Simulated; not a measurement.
**A series of single points on CsPbCl$_{3}$**

System: CsPbCl$_{3}$ (5 atoms in the cell).
Method: Kohn-Sham DFT of a periodic cell, PBEsol, all-electron LAPW, scalar-relativistic, no spin polarisation.

The 7 runs differ only in the geometry, by an even scaling of the cell at fixed fractional positions. The structure derives from an entry of the Crystallography Open Database.

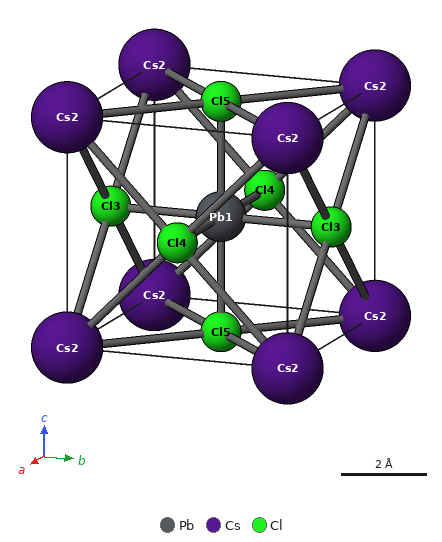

Figure 1. The structure of run 4 (ball-and-stick view of the cell of the calculation, seen slightly off an axis; atoms are numbered from 1 in the order of the input).

**Input of run 4**
```yaml
crystal:
  lattice:
    - [5.605, 0.0, 0.0]
    - [0.0, 5.605, 0.0]
    - [0.0, 0.0, 5.605]
  atoms:
    - { symbol: Pb, position: [0.5, 0.5, 0.5] }
    - { symbol: Cs, position: [0.0, 0.0, 0.0] }
    - { symbol: Cl, position: [0.5, 0.0, 0.5] }
    - { symbol: Cl, position: [0.0, 0.5, 0.5] }
    - { symbol: Cl, position: [0.5, 0.5, 0.0] }
kpoints:
  mp_grid: { grid: [5, 5, 5] }
scf:
  occupations: { method: fermi_dirac, width: 0.05 }
hamiltonian:
  xc: pbesol
  pseudopotentials: { kind: all_electron, lapw: { basis_error: 0.001 } }
output:
  forces: true
  stress: true
  eigenvalues: true
```

Command:
```bash
dft run input.yaml --threads 4 --pin off --max-ram 12288MiB --backend cpu --events-out ev --progress --plain --runs-dir out
```

Run 3 differs from it as follows:
```diff
-    - [5.605, 0.0, 0.0]
-    - [0.0, 5.605, 0.0]
-    - [0.0, 0.0, 5.605]
+    - [5.5673814169, 0.0, 0.0]
+    - [0.0, 5.5673814169, 0.0]
+    - [0.0, 0.0, 5.5673814169]
```

**Results, with one run withheld**

```csv
run,volume per atom (Å³),"free energy per atom, from the lowest run given (meV)",pressure (GPa),gap on the mesh (eV)
1,33.104,13.31,1.97,2.70
2,33.809,6.15,1.29,2.75
3,34.513,?,?,?
4,35.217,0.00,0.15,2.85
5,35.922,0.43,−0.34,2.90
6,36.626,2.88,−0.77,2.94
7,37.330,7.13,−1.16,2.97
```

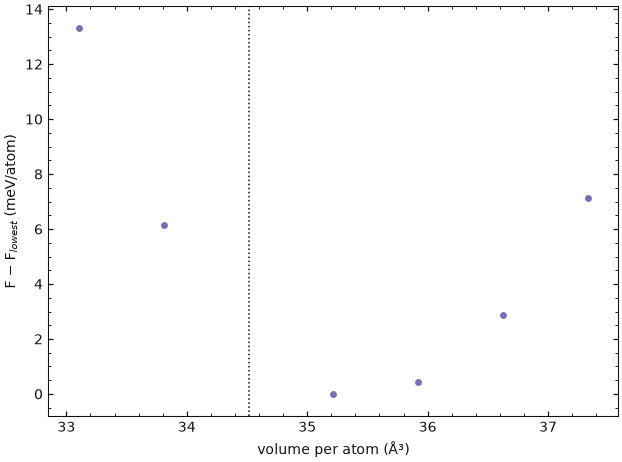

Figure 2. Free energy per atom of the runs given; the dotted line marks run 3.

Estimate the energy of run 3 from the others.

A cubic polynomial in V^(−2/3) (the Birch–Murnaghan form), fitted to the 6 runs given, misses them by under 0.01 meV per atom. With x = V^(−2/3) − 0.09296 Å⁻², it reads F = −0.05257 + 359.77 x + 7.2263e+05 x² + 2.2761e+06 x³ (meV per atom). At run 3 it gives 1.82 meV per atom, and the run itself gives 1.81. The slope of the fit gives a pressure −dF/dV of 0.69 GPa there, and the run prints 0.69 GPa. The fit has its minimum at 35.425 Å³ per atom, where V d²F/dV² gives 24.9 GPa: the bulk modulus at this level, since symmetry fixes the shape and the positions. The gap on the mesh goes, without turning, from 2.70 eV in run 1 to 2.97 eV in run 7; run 3 has 2.81 eV. These are gaps of this functional on this mesh, which can miss the band edges; they aren't the measured gap.

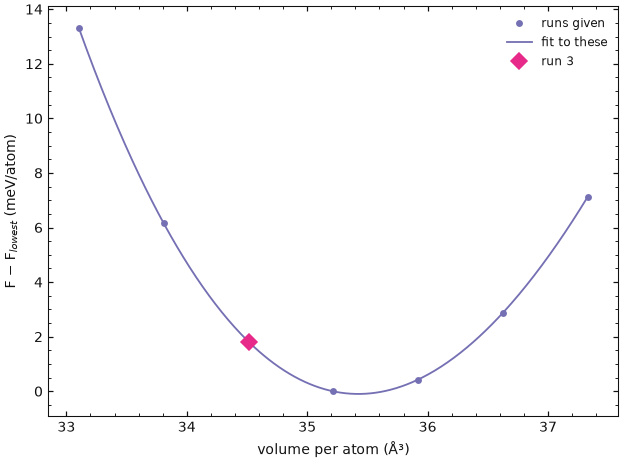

Figure 3. The fit and the withheld run.

**Output, shortened to warnings, some set-up lines, iterations and results (run 3)**
```
Basis set: ecut = 212.29463175629283 eV, 1213 PW (Γ), exchange–correlation at level 2
Symmetry: 48 space group operations
k-points: 10 of 125
Initial density: superposition of atomic densities (chi_scale 0.1, normalization cell, long waves kept (reshape's long-wave potential 0.01 eV rms))
[...]
SCF iter   1: F=—  HF=-817342.017037 eV  |F-HF|=—  |Δ(HF+E_count)|=         —  Δρ=2.09e-2  dr2=1.75e0  ethr=1.62e-3  ⟨swp⟩=2.0  Hψ=4154  notcnv=0
SCF iter   2: F=—  HF=-817341.313969 eV  |F-HF|=—  |Δ(HF+E_count)|=   7.03e-1  Δρ=7.73e-3  dr2=2.51e-1  ethr=1.62e-3  ⟨swp⟩=3.0  Hψ=2081  notcnv=0
SCF iter   3: F=—  HF=-817341.289758 eV  |F-HF|=—  |Δ(HF+E_count)|=   2.42e-2  Δρ=4.19e-3  dr2=7.39e-2  ethr=2.33e-4  ⟨swp⟩=2.0  Hψ=2040  notcnv=0
SCF iter   4: F=—  HF=-817341.295889 eV  |F-HF|=—  |Δ(HF+E_count)|=         —  Δρ=6.59e-4  dr2=7.81e-4  ethr=7.20e-7  ⟨swp⟩=2.0  Hψ=3371  notcnv=0
SCF iter   5: F=—  HF=-817341.295019 eV  |F-HF|=—  |Δ(HF+E_count)|=   8.70e-4  Δρ=2.65e-4  dr2=1.38e-4  ethr=7.20e-7  ⟨swp⟩=3.0  Hψ=2088  notcnv=0
SCF iter   6: F=—  HF=-817341.294983 eV  |F-HF|=—  |Δ(HF+E_count)|=   3.57e-5  Δρ=8.82e-5  dr2=2.80e-5  ethr=1.28e-7  ⟨swp⟩=3.0  Hψ=2049  notcnv=0
SCF iter   7: F=—  HF=-817341.295040 eV  |F-HF|=—  |Δ(HF+E_count)|=   5.67e-5  Δρ=1.74e-5  dr2=1.12e-6  ethr=2.59e-8  ⟨swp⟩=3.0  Hψ=2083  notcnv=0
SCF iter   8: F=-817341.295042 eV  HF=-817341.295042 eV  |F-HF|=9.43e-9  |Δ(HF+E_count)|=   2.46e-6  Δρ=3.44e-6  dr2=3.02e-8  ethr=1.04e-9  ⟨swp⟩=3.0  Hψ=2082  notcnv=0
SCF 1 converged in 8 iterations: F = -817341.295042 eV  dr2 = 3.02e-8
SCF converged after 8 iterations
Free energy (F): -817341.295042 eV
Harris-Foulkes:  -817341.295042 eV  (|F-HF|=9.43e-9)
Internal energy: -817341.295042 eV  (E = F + TS)
E sigma→0 (E₀):  -817341.295042 eV
Fermi energy:    6.853361 eV
--- Per-component energies (eV) ---
  E_band       = -9167.815356
  E_kinetic    = 917690.883370
  E_xc         = -17827.926429
  E_electrostatic = -1717204.251983  (all electrons and nuclei)
  E_smearing   = -0.000000  (= −TS)
  E_closure    = 0.000000  (closes the sum)
  E_atoms      = -817323.009048  (free atoms, spherical and without spin; not in F)
  Σ components = -817341.295042   (vs F -817341.295042, Δ=0.00e0)
  Basis errors (estimates in eV, not in F): energy 5.1e-4 per atom: plane waves 4.7e-4 (2.7e-4 summed), levels above the bands 2.7e-61, relativity 5.1e-8, radial functions 4.3e-5, core shells 7.0e-8; eigenvalues (radial functions only) 2.4e-5; not estimated: angular momenta, meshes, grids; target …
--- Forces (eV/Å), atoms counted from 1 ---
  atom   1  Pb     0.00000000     0.00000000     0.00000000
  atom   2  Cs    -0.00000000    -0.00000000     0.00000000
  atom   3  Cl    -0.00000000    -0.00000000    -0.00000000
  atom   4  Cl     0.00000000    -0.00000000     0.00000000
  atom   5  Cl     0.00000000    -0.00000000     0.00000000
  max |Σ_I F_I| component: 4.14e-30 eV/Å
--- Stress (GPa, compression-positive) ---
        0.688163       0.000000       0.000000
        0.000000       0.688163       0.000000
        0.000000       0.000000       0.688163
  P = ⅓ Tr σ = 0.6882 GPa (6.882 kbar)
```

Notes: Spin–orbit coupling is left out, which matters for Pb.

Cost: 7 timed runs behind this (PBEsol single point; inputs of 5 atoms) took 10 to 12 s of wall time each (median 10 s), on 4 threads of Arm Neoverse N1. The hosts were shared, so the times are rough. The program was a development build.
